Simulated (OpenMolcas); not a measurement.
# Ti³⁺ among point charges: CASSCF and CASPT2 levels and susceptibility

How does a field of 6 point charges split the states of Ti³⁺, and what χT follows?

Method: state-averaged CASSCF and CASPT2, spin-orbit coupling by RASSI with atomic mean-field integrals. Code: OpenMolcas 26.06.

### Step 1. The atom as given

* Species: Ti³⁺ (titanium, Z = 22, 19 electrons)
* Basis: ANO-RCC-VDZP [5s4p2d1f], 34 functions
* Scalar Hamiltonian: DKH2, point nucleus
* Inactive shells: 1s 2s 2p 3s 3p
* Active space: 1 electron in 5 orbitals (3d)
* Some configurations of this space: 3d
* Orbitals: optimised for each spin and parity, averaged over all roots

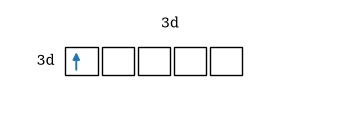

Outer shells as boxes.

The ion sits among 6 point charges of -1 e arranged as an octahedron (Oh), 1.63 Å from the ion.

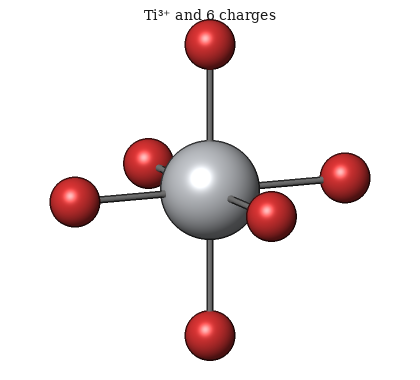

The ion and the point charges (red).

Each step is its own input file, run in one work folder so that later steps find the files of earlier ones. Labels, J, g values, rates, χT and fits are worked out afterwards by a script from the matrices that RASSI stores. The input lists half of the charges; inversion (Group=XYZ) makes the rest.

### Step 2. One- and two-electron integrals

File a.inp:

```
&GATEWAY
Coord
1

Ti 0.0 0.0 0.0
Basis=ANO-RCC-VDZP
Group=XYZ
NoMove
AngMom=0.0 0.0 0.0
AMFI
XField
3 Angstrom 0
1.630000 0.000000 0.000000 -1.000000
0.000000 1.630000 0.000000 -1.000000
0.000000 0.000000 1.630000 -1.000000
&SEWARD
```

Launch:

```console
> OMP_NUM_THREADS=1 MOLCAS_MEM=1689 MOLCAS_PROJECT=a pymolcas a.inp > a.log
```

Standard output:

```text
Basis set label: TI.ANO-RCC...5S4P2D1F.

      Electronic valence basis set:
      ------------------
      Associated Effective Charge  22.000000 au
      Associated Actual Charge     22.000000 au
      Nuclear Model: Point charge

      Shell  nPrim  nBasis  Cartesian Spherical Contaminant
         s      21       5        X
         p      15       4        X
         d      10       2                 X
         f       6       1                 X
                  Relativistic Douglas-Kroll-Hess integrals:
                    - DKH order of Hamiltonian: 2
                    - DKH order of Properties : 0
                  Atomic mean-field integrals
```

### Step 3. Reference wave functions, doublets of even parity, 5 roots

File a.inp:

```
&RASSCF
FileOrb=start.orb
Symmetry=1
Spin=2
nActEl=1 0 0
Inactive=3 6
Ras2=5 0
CIRoot=5 5 1
SDav=5
CIMx=300
Iter=120 100
PrWF=0.3
OrbListing=Nothing
MaxOrb=0
>>> COPY $Project.JobIph JOB001
```

Launch:

```console
> OMP_NUM_THREADS=1 MOLCAS_MEM=1689 MOLCAS_PROJECT=a pymolcas a.inp > a.log
```

start.orb holds the contracted functions of the basis, ordered by shell, or the orbitals of the step before.

Standard output:

```text
Wave function specifications:
      -----------------------------

      Number of closed shell electrons          18
      Number of electrons in active shells       1
      Max number of holes in RAS1 space          0
      Max nr of electrons in RAS3 space          0
      Number of inactive orbitals                9
      Number of active orbitals                  5
      Number of secondary orbitals              20
      Spin quantum number                      0.5
      State symmetry                             1
Orbital specifications:
      -----------------------

      Symmetry species                           1   2
                                                ag  au
      Frozen orbitals                            0   0
      Inactive orbitals                          3   6
      Active orbitals                            5   0
      RAS1 orbitals                              0   0
      RAS2 orbitals                              5   0
      RAS3 orbitals                              0   0
      Secondary orbitals                         7  13
      Deleted orbitals                           0   0
      Number of basis functions                 15  19
      Number of CSFs                             5
      Number of root(s) required                 5
      Iter CI   SX   CI       RASSCF       Energy    max ROT     max BLB   max BLB  Level Ln srch  Step   QN
          iter iter root      energy       change     param      element    value   shift minimum  type update
 Nr of preliminary CI iterations:   1
        1   1    6    0  -856.86364418    0.00E+00  -1.74E-01*   5  11 2 -2.38E-01*  0.51   0.00    SX    NO
        2   1    5    0  -856.92776753   -6.41E-02*  3.96E-02    4  10 2  3.43E-02*  0.60   0.00    SX    NO
        3   1    5    0  -856.92986797   -2.10E-03*  1.56E-02    6  12 2  9.23E-03*  0.61   0.00    SX    NO
        4   1    5    0  -856.93014903   -2.81E-04* -5.68E-03    6  12 2  3.57E-03*  0.61   0.00    SX    NO
        5   1    4    0  -856.93019012   -4.11E-05*  3.54E-03    4  10 2  1.33E-03*  0.61   1.63    LS   YES
        6   1    4    0  -856.93019736   -7.23E-06* -3.51E-04    4   7 2 -3.39E-04*  0.62   1.01    QN   YES
        7   1    4    0  -856.93019756   -2.09E-07*  1.94E-04    6   9 2 -1.25E-04*  0.62   1.55    LS   YES
        8   1    3    0  -856.93019759   -3.04E-08*  3.28E-05    6  16 2  2.01E-05   0.62   1.00    QN   YES
        9   1    3    0  -856.93019760   -7.19E-10   2.65E-06    6  16 2  5.74E-06   0.62   1.11    QN   YES
      Convergence after  9 iterations
       10   1    3    0  -856.93019760   -2.38E-11   2.65E-06    3   9 1  7.44E-07   0.62   1.11    QN   YES
      Natural orbitals and occupation numbers for root  1
      sym 1:   1.000000   0.000000   0.000000   0.000000  -0.000000
      Natural orbitals and occupation numbers for root  2
      sym 1:   0.000000   0.000000   0.000000   1.000000  -0.000000
      Natural orbitals and occupation numbers for root  3
      sym 1:  -0.000000   1.000000   0.000000   0.000000   0.000000
::    RASSCF root number  1 Total energy:   -856.94784767
::    RASSCF root number  2 Total energy:   -856.94784767
::    RASSCF root number  3 Total energy:   -856.94784767
::    RASSCF root number  4 Total energy:   -856.90372249
::    RASSCF root number  5 Total energy:   -856.90372249
```

### Step 4. RASSI: spin-orbit coupling between the states

File a.inp:

```
&RASSI
NrOfJobIphs=1 5
1 2 3 4 5
IphNames
JOB001
EJob
SpinOrbit
DIPRint=1.0
SOCoupling=1000.0
Subsets=2
Property=9
'ANGMOM' 1 'ANGMOM' 2 'ANGMOM' 3 'MLTPL  1' 1 'MLTPL  1' 2 'MLTPL  1' 3
'AMFI' 1 'AMFI' 2 'AMFI' 3
SOProperty=3
'ANGMOM' 1 'ANGMOM' 2 'ANGMOM' 3
```

Standard output:

```text
SPIN-FREE ENERGIES:
  (Shifted by EMIN (a.u.) =       -856.9478476656)

 SF State       Relative EMIN(au)   Rel lowest level(eV)    D:o, cm**(-1)      L_eff

     1             0.0000000000        0.0000000000              0.0000         2.0
     2             0.0000000000        0.0000000000              0.0000         2.0
     3             0.0000000000        0.0000000000              0.0000         2.0
     4             0.0441251748        1.2007071737           9684.3565         2.0
     5             0.0441251748        1.2007071737           9684.3565         2.0
     Dipole printing threshold changed to   1.00000000E+00
Eigenvalues of complex Hamiltonian:
   -----------------------------------
  (Shifted by EMIN (a.u.) =       -856.9478476656)

 SO State       Relative EMIN(au)   Rel lowest level(eV)    D:o, cm**(-1)     J-value

     1            -0.0003336128        0.0000000000              0.0000         1.7
     2            -0.0003336128        0.0000000000              0.0000         1.7
     3            -0.0003336128        0.0000000000              0.0000         1.3
     4            -0.0003336128        0.0000000000              0.0000         1.3
     5             0.0006367123        0.0264038892            212.9617         2.0
     6             0.0006367123        0.0264038892            212.9617         2.0
     7             0.0441404314        1.2102003944           9760.9245         2.1
     8             0.0441404314        1.2102003944           9760.9245         2.1
     9             0.0441404314        1.2102003944           9760.9245         1.2
    10             0.0441404314        1.2102003944           9760.9245         1.2
Weights of the five most important spin-orbit-free states for each spin-orbit state.

 SO State  Total energy (au)           Spin-free states, spin, and weights
 -------------------------------------------------------------------------------------------------------
    1        -0.000334       3 0.5  0.6664    2 0.5  0.1667    1 0.5  0.1666    5 0.5  0.0003    4 0.5  0.0001
    2        -0.000334       3 0.5  0.6594    2 0.5  0.1976    1 0.5  0.1427    5 0.5  0.0003    4 0.5  0.0001
    3        -0.000334       1 0.5  0.4999    2 0.5  0.4997    4 0.5  0.0003    5 0.5  0.0001    3 0.5  0.0000
    4        -0.000334       1 0.5  0.5237    2 0.5  0.4689    3 0.5  0.0070    4 0.5  0.0003    5 0.5  0.0001
    5         0.000637       2 0.5  0.3333    3 0.5  0.3333    1 0.5  0.3333    4 0.5  0.0000    5 0.5  0.0000
    6         0.000637       2 0.5  0.3333    1 0.5  0.3333    3 0.5  0.3333    5 0.5  0.0000    4 0.5  0.0000
    7         0.044140       5 0.5  0.9997    2 0.5  0.0002    3 0.5  0.0002    1 0.5  0.0000    4 0.5  0.0000
    8         0.044140       5 0.5  0.9997    2 0.5  0.0002    3 0.5  0.0002    1 0.5  0.0000    4 0.5  0.0000
    9         0.044140       4 0.5  0.9997    1 0.5  0.0002    3 0.5  0.0001    2 0.5  0.0001    5 0.5  0.0000
   10         0.044140       4 0.5  0.9997    1 0.5  0.0002    3 0.5  0.0001    2 0.5  0.0001    5 0.5  0.0000
 -------------------------------------------------------------------------------------------------------
```

These steps: 0.98 s of run time, 1 thread, shared host.

Spin-free states, with their symmetry labels:

```csv
state,degeneracy,E (cm-1),free-ion L (%)
2T2,3,0,D (100)
2E,2,9684,D (100)
```

With spin-orbit coupling:

```
E (cm-1)  Degeneracy  Label  2S+1               g
     0.0           4     Γ8     2                
   213.0           2     Γ7     2  2.00 2.00 2.00
    9761           4     Γ8     2
```

Principal g values are given for doublets only; a zero marks a field direction without first-order Zeeman splitting.

Powder χT (cm³ K/mol): 0.01 at 2 K, 0.01 at 5 K, 0.03 at 10 K, 0.05 at 20 K, 0.12 at 50 K, 0.24 at 100 K, 0.33 at 150 K, 0.39 at 200 K, 0.43 at 250 K, 0.47 at 300 K.

A ligand-field fit to the states below 45000 cm-1 gives 10Dq = 9684 cm-1, the gap between the two states.

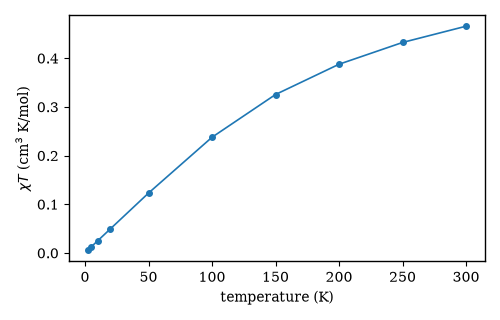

χT against temperature.

Orbitals of the lowest block (energies include the constant potential of the surroundings):

```csv
shell,space,energy (hartree),mean occupation,⟨r²⟩ (bohr²)
1s,inactive,-183.6967,2.000,0.00647
2s,inactive,-20.9776,2.000,0.123
2p,inactive,-17.1453,6.000,0.102
3s,inactive,-2.1651,2.000,1.14
3p,inactive,-1.0424,6.000,1.32
3d,RAS2,,1.000,2.10
```

### Step 5. CASPT2: IPEA 0.25, imaginary shift 0.1 (closed shells correlated: 3s 3p)

File a.inp:

```
>>> COPY JOB001 $Project.JobIph
&CASPT2
Multistate=5 1 2 3 4 5
NoMult
Frozen=2 3
IPEA=0.25
Imaginary=0.1
MaxIter=60
WThr=0.0 0.3 0.05
PrWF=0.5
NoMix
```

Launch:

```console
> OMP_NUM_THREADS=1 MOLCAS_MEM=1689 MOLCAS_PROJECT=a pymolcas a.inp > a.log
```

Standard output:

```text
Orbital specifications:
      -----------------------

      Symmetry species                           1   2
                                                ag  au
      Frozen orbitals                            2   3
      Inactive orbitals                          1   3
      Active orbitals                            5   0
      Secondary orbitals                         7  13
      Deleted orbitals                           0   0
      Number of basis functions                 15  19
Type of calculation                        SS-CASPT2
      Fock operator                              state-specific
      IPEA shift                                 0.25
      Real shift                                 0.00
      Imaginary shift                            0.10
      The input orbitals will be transformed to quasi-canonical
Reference energy:        -856.9478476656
      E2 (Non-variational):      -0.2099829677
      Shift correction:          -0.0000874233
      E2 (Variational):          -0.2100703910
      Total energy:            -857.1579180567
      Residual norm:              0.0000000401
      Reference weight:           0.96041
      Contributions to the CASPT2 correlation energy
      Active & Virtual Only:          0.0000000000
      One Inactive Excited:          -0.0401651352
      Two Inactive Excited:          -0.1698178325
Reference energy:        -856.9478476656
      E2 (Non-variational):      -0.2099823692
      Shift correction:          -0.0000874220
      E2 (Variational):          -0.2100697912
      Total energy:            -857.1579174568
      Residual norm:              0.0000000401
      Reference weight:           0.96041
      Contributions to the CASPT2 correlation energy
      Active & Virtual Only:          0.0000000000
      One Inactive Excited:          -0.0401645356
      Two Inactive Excited:          -0.1698178336
::    CASPT2 Root  1     Total energy:   -857.15791806
::    CASPT2 Root  2     Total energy:   -857.15791746
::    CASPT2 Root  3     Total energy:   -857.15791735
::    CASPT2 Root  4     Total energy:   -857.11270558
::    CASPT2 Root  5     Total energy:   -857.11278452
```

This run: 0.32 s of run time, 1 thread, shared host.

SS-CASPT2: lowest energy less the reference's lowest, -0.2101 hartree; reference weights 0.960 to 0.961.

States without spin-orbit coupling:

```csv
state,degeneracy,E (cm-1),free-ion L (%)
2T2,3,0,D (100)
2E,2,9914,D (100)
```

With spin-orbit coupling:

```tsv
E (cm-1)	Degeneracy	Label	2S+1	g
0	4	Γ8	2	
210	2	Γ7	2	2.00 2.00 2.00
9990	4	Γ8	2
```

Powder χT (cm³ K/mol): 0.01 at 2 K, 0.01 at 5 K, 0.03 at 10 K, 0.05 at 20 K, 0.12 at 50 K, 0.24 at 100 K, 0.33 at 150 K, 0.39 at 200 K, 0.43 at 250 K, 0.47 at 300 K.

A ligand-field fit to the states below 45000 cm-1 gives 10Dq = 9914 cm-1, the gap between the two states.

### Step 6. The methods side by side

A. CASSCF
B. SS-CASPT2, IPEA 0.25, imaginary shift 0.1 (closed shells correlated: 3s 3p)

```csv
method,ground state,first state of that spin (cm-1),first gap with spin-orbit (cm-1),χT at 300 K
A,2T2,2E 9684,213.0,0.47
B,2T2,2E 9914,212.9,0.47
```

### Step 7. Results

```
                                            quantity                                                                        value
                                              method  SS-CASPT2, IPEA 0.25, imaginary shift 0.1 (closed shells correlated: 3s 3p)
                              spin-free ground state                                              2T2, 3-fold in its orbital part
first state of the same spin within the active space                                                              2E at 9910 cm⁻¹
                                        lowest level                                                                    4-fold Γ8
                                          next level                                                                   212.9 cm⁻¹
                                         χT at 300 K                                                               0.47 cm³ K/mol
                           effective moment at 300 K                                                                      1.93 μB
```

Cost by method:

```csv
method,time of its own steps,time with the reference
A. CASSCF,0.98 s,0.98 s
"B. SS-CASPT2, IPEA 0.25, imaginary shift 0.1, +3s 3p",0.32 s,1.3 s
```

Times are of one thread on a shared host.

**Reading.** The spin-free ground state (2T2) comes to 100 % from free-ion D terms and keeps the highest spin of the shell. χT at 300 K is 0.47, against 0.38 cm³ K/mol for the spin alone, so orbital moment adds to it. A ligand-field fit to the states below 45000 cm-1 gives 10Dq = 9914 cm-1, the gap between the two states. CASPT2 does not keep the components of a term degenerate, and the means are used. The field of point charges can differ much from that of real complexes. Point charges carry no covalency, so the field is a model and not that of real ligands.

Run times: of two timed runs behind this, the shorter took 0.32 s of wall time and the longer 0.98 s, on one thread (processor not recorded).
